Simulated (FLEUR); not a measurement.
## Energy of AlNi along an even scaling of the cell

System: AlNi (2 atoms in the cell).
Method: Kohn-Sham DFT of a periodic cell, RPBE, all-electron, spin-polarised (FLEUR MaX-R8.1 (later development tree)).

The 5 runs differ only in the geometry, by an even scaling of the cell at fixed fractional positions. The structure derives from an entry of the Crystallography Open Database.

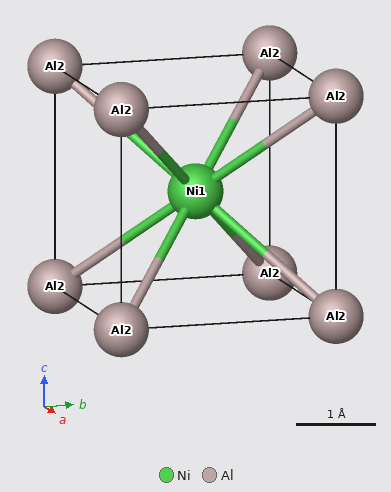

Figure 1. The structure of run 3 (ball-and-stick view of the cell of the calculation, seen slightly off an axis; atoms are numbered from 1 in the order of the input).

**Input of run 3**
```
<?xml version="1.0" encoding="UTF-8" standalone="no"?>
<fleurInput fleurInputVersion="0.39">
   <comment>
      AlNi                                                                                                
   </comment>
   <calculationSetup>
      <cutoffs Kmax="4.92" Gmax="15.3" GmaxXC="15.3" numbands="0"/>
      <scfLoop itmax="60" minDistance="0.00001" maxIterBroyd="15" imix="Anderson" alpha="0.05" precondParam="0.0" spinf="2.0" sdNocoIR="T"/>
      <coreElectrons ctail="T" frcor="F" kcrel="0" coretail_lmax="0"/>
      <xcFunctional name="Rpbe" relativisticCorrections="F"/>
      <magnetism jspins="2"/>
      <soc l_soc="F" theta="0.0" phi="0.0" spav="F"/>
      <expertModes spex="0" secvar="F"/>
      <geometryOptimization l_f="F" forcealpha="1.0" forcemix="BFGS" epsdisp="0.00001" epsforce="0.00001"/>
      <ldaU l_linMix="F" mixParam="0.05" spinf="1.0"/>
   </calculationSetup>
   <cell>
      <bzIntegration valenceElectrons="29.0" mode="hist" fermiSmearingEnergy="0.00183747">
         <kPointListSelection listName="default-1"/>
         <!-- k-points included here -->
         <xi:include xmlns:xi="http://www.w3.org/2001/XInclude" href="kpts.xml"> </xi:include>
      </bzIntegration>
      <!-- symmetry operations included here -->
      <xi:include xmlns:xi="http://www.w3.org/2001/XInclude" href="sym.xml"> </xi:include>
      <bulkLattice scale="1.0000000000">
         <bravaisMatrix>
            <row-1>    5.4443009649725989     0.0000000000000000     0.0000000000000000</row-1>
            <row-2>    0.0000000000000000     5.4443009649725989     0.0000000000000000</row-2>
            <row-3>    0.0000000000000000     0.0000000000000000     5.4443009649725989</row-3>
         </bravaisMatrix>
      </bulkLattice>
   </cell>
   <atomSpecies>
      <species name="Nickel (Ni1.001" element="Ni" atomicNumber="28">
         <mtSphere radius="2.25" gridPoints="767" logIncrement="0.016"/>
         <atomicCutoffs lmax="9" lnonsphr="7"/>
         <electronConfig flipSpins="F">
            <coreConfig>(1s1/2) (2s1/2) (2p1/2) (2p3/2)</coreConfig>
            <valenceConfig>(3s1/2) (3p1/2) (3p3/2) (4s1/2) (3d3/2) (3d5/2)</valenceConfig>
            <stateOccupation state="(3d3/2)" spinUp="1.6" spinDown="1.6"/>
            <stateOccupation state="(3d5/2)" spinUp="2.9005" spinDown="1.8995"/>
         </electronConfig>
         <energyParameters s="4" p="4" d="3" f="4"/>
         <lo type="SCLO" l="0" n="3" eDeriv="0"/>
         <lo type="SCLO" l="1" n="3" eDeriv="0"/>
         <lo type="SCLO" l="1" n="3" eDeriv="1"/>
         <lo type="SCLO" l="2" n="3" eDeriv="2"/>
         <lo type="SCLO" l="3" n="4" eDeriv="2"/>
      </species>
      <species name="Aluminum (Al)" element="Al" atomicNumber="13">
         <mtSphere radius="1.99" gridPoints="677" logIncrement="0.017"/>
         <atomicCutoffs lmax="8" lnonsphr="6"/>
         <electronConfig flipSpins="F">
            <coreConfig>(1s1/2)</coreConfig>
            <valenceConfig>(2s1/2) (2p1/2) (2p3/2) (3s1/2) (3p1/2) (3p3/2)</valenceConfig>
            <stateOccupation state="(3p1/2)" spinUp="0.166667" spinDown="0.166667"/>
            <stateOccupation state="(3p3/2)" spinUp="0.333333" spinDown="0.333333"/>
         </electronConfig>
         <energyParameters s="3" p="3" d="3" f="4"/>
         <lo type="SCLO" l="0" n="2" eDeriv="0"/>
         <lo type="SCLO" l="1" n="2" eDeriv="0"/>
         <lo type="SCLO" l="2" n="3" eDeriv="2"/>
         <lo type="SCLO" l="3" n="4" eDeriv="2"/>
      </species>
   </atomSpecies>
   <atomGroups>
      <atomGroup species="Nickel (Ni1.001">
         <relPos label="                   1">1.000/2.000 1.000/2.000 1.000/2.000</relPos>
         <force calculate="T" relaxXYZ="TTT"/>
      </atomGroup>
      <atomGroup species="Aluminum (Al)">
         <relPos label="                   2">.0000000000 .0000000000 .0000000000</relPos>
         <force calculate="T" relaxXYZ="TTT"/>
      </atomGroup>
   </atomGroups>
   <output dos="F" band="F" slice="F">
      <checks vchk="F" cdinf="F"/>
      <bandDOS minEnergy="-.5*Htr" maxEnergy="0.5*Htr" sigma="0.015" storeEVData="T"/>
      <vacuumDOS vacdos="F" integ="F" star="F" nstars="0" locx1="0.0" locy1="0.0" locx2="0.0" locy2="0.0" nstm="0" tworkf="0.0"/>
      <unfoldingBand unfoldBand="F" supercellX="1" supercellY="1" supercellZ="1"/>
      <plotting iplot="0" polar="F">
         <plot TwoD="T" vec1="  1.0  0.0  0.0" vec2="  0.0  1.0  0.0" vec3="  0.0  0.0  1.0" zero="  0.0  0.0  0.0" file="plot"/>
      </plotting>
      <chargeDensitySlicing numkpt="0" minEigenval="0.0" maxEigenval="0.0" nnne="0" pallst="F"/>
      <specialOutput eonly="F"/>
      <moessbauerParams electricFieldGradient="T" isomerShift="T" coreHyperfine="T" valenceHyperfine="T"/>
      <magneticCircularDichroism mcd="F" energyLo="-10.0" energyUp="0.0"/>
   </output>
  <!-- We include the file relax.xml here to enable relaxations (see documentation) -->
  <xi:include xmlns:xi="http://www.w3.org/2001/XInclude" href="relax.xml"> <xi:fallback/> </xi:include>
</fleurInput>
```

Command:
```bash
inpgen -f crystal.txt -profile fastHighL; fleur_MPI
```

Run 4 has the same physical settings and fractional positions; its lattice vectors (Å) are:
```
   2.918912    0.000000    0.000000
   0.000000    2.918912    0.000000
   0.000000    0.000000    2.918912
```

**Results, with one run withheld**

| run | volume per atom (Å³) | free energy per atom, from the lowest run given (meV) |
| --- | --- | --- |
| 1 | 11.239 | 56.90 |
| 2 | 11.478 | 33.31 |
| 3 | 11.956 | 4.78 |
| 4 | 12.435 | ? |
| 5 | 12.674 | 0.00 |

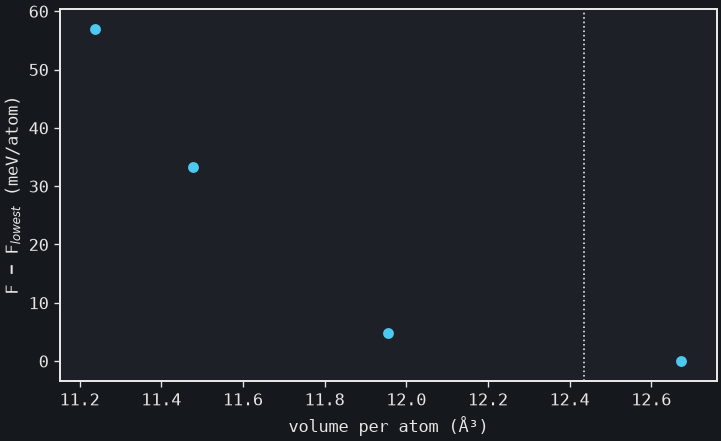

Figure 2. Free energy per atom of the runs given; the dotted line marks run 4.

Estimate the energy of run 4 from the others.

A quadratic polynomial in V^(−2/3) (the Birch–Murnaghan form), fitted to the 4 runs given, misses them by at most 0.04 meV per atom. With x = V^(−2/3) − 0.19276 Å⁻², it reads F = 10.771 + 4563.2 x + 3.7952e+05 x² (meV per atom). At run 4 it gives −2.87 meV per atom, and the run itself gives −2.79. The fit has its minimum at 12.391 Å³ per atom, where V d²F/dV² gives 152 GPa: the bulk modulus at this level, since symmetry fixes the shape and the positions.

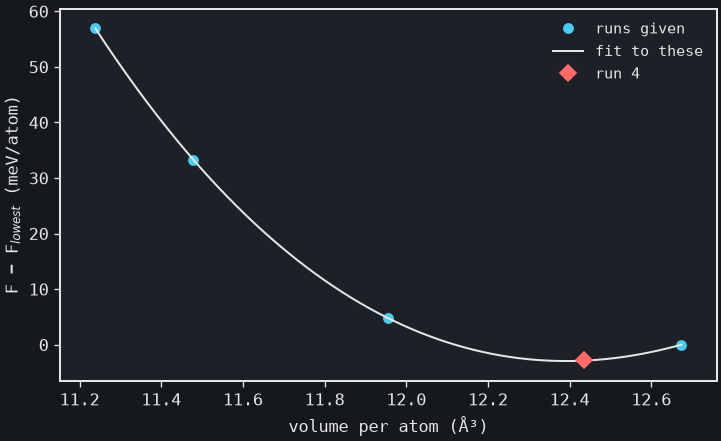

Figure 3. The fit and the withheld run.

**Output (run 4)**
```
Welcome to FLEUR        (www.flapw.de)
      MaX-Release 8.1          (www.max-centre.eu)

 ========== k-point set info ==========
 Selected k-point list: default-1
 k-point list type: mesh
 9 x 9 x 9
 Number of k points: 35

 ------------Calculation Setup---------------------------
 Number of MPI-tasks      :            1
 Number of PE/node        :            1
 Number of OMP-threads    :            1
 Most efficient MPI parallelization for:
           1           5           7          35
 Additional eigenvalue parallelization possible
 Number of basis functions:          416
 Approximate size of matrices (H+S) per k-point:         0.003 GB
 --------------------------------------------------------

 Iteration:     1   Distance:      20.07880861 me/bohr^3

 Iteration:     2   Distance:      18.39817735 me/bohr^3

 Iteration:     3   Distance:      14.59788327 me/bohr^3

 Iteration:     4   Distance:       9.82433213 me/bohr^3

 Iteration:     5   Distance:       5.31166545 me/bohr^3

 Iteration:     6   Distance:      10.14906752 me/bohr^3

 Iteration:     7   Distance:       3.70048602 me/bohr^3

 Iteration:     8   Distance:       2.73222251 me/bohr^3

 Iteration:     9   Distance:       1.35521610 me/bohr^3

 Iteration:    10   Distance:       1.46482601 me/bohr^3

 Iteration:    11   Distance:       0.27589263 me/bohr^3

 Iteration:    12   Distance:       0.23529487 me/bohr^3

 Iteration:    13   Distance:       0.11313246 me/bohr^3

 Iteration:    14   Distance:       0.03543253 me/bohr^3

 Iteration:    15   Distance:       0.02332633 me/bohr^3

 Iteration:    16   Distance:       0.01409876 me/bohr^3

 Iteration:    17   Distance:       0.00785340 me/bohr^3

 Iteration:    18   Distance:       0.00317764 me/bohr^3

 Iteration:    19   Distance:       0.00182461 me/bohr^3

 Iteration:    20   Distance:       0.00558178 me/bohr^3

 Iteration:    21   Distance:       0.00081849 me/bohr^3

 Iteration:    22   Distance:       0.00021484 me/bohr^3

 Iteration:    23   Distance:       0.00018134 me/bohr^3

 Iteration:    24   Distance:       0.00007734 me/bohr^3

 Iteration:    25   Distance:       0.00000897 me/bohr^3

 ********************************************************************
 Run finished successfully
 Stop message:
   all done
 ********************************************************************
```

Run times: 5 timed runs behind this (RPBE equation of state; inputs of 2 atoms) took 1.7 to 2.4 min of wall time each (median 2.1 min), on one thread of Arm Neoverse N1. The hosts were shared with other jobs.
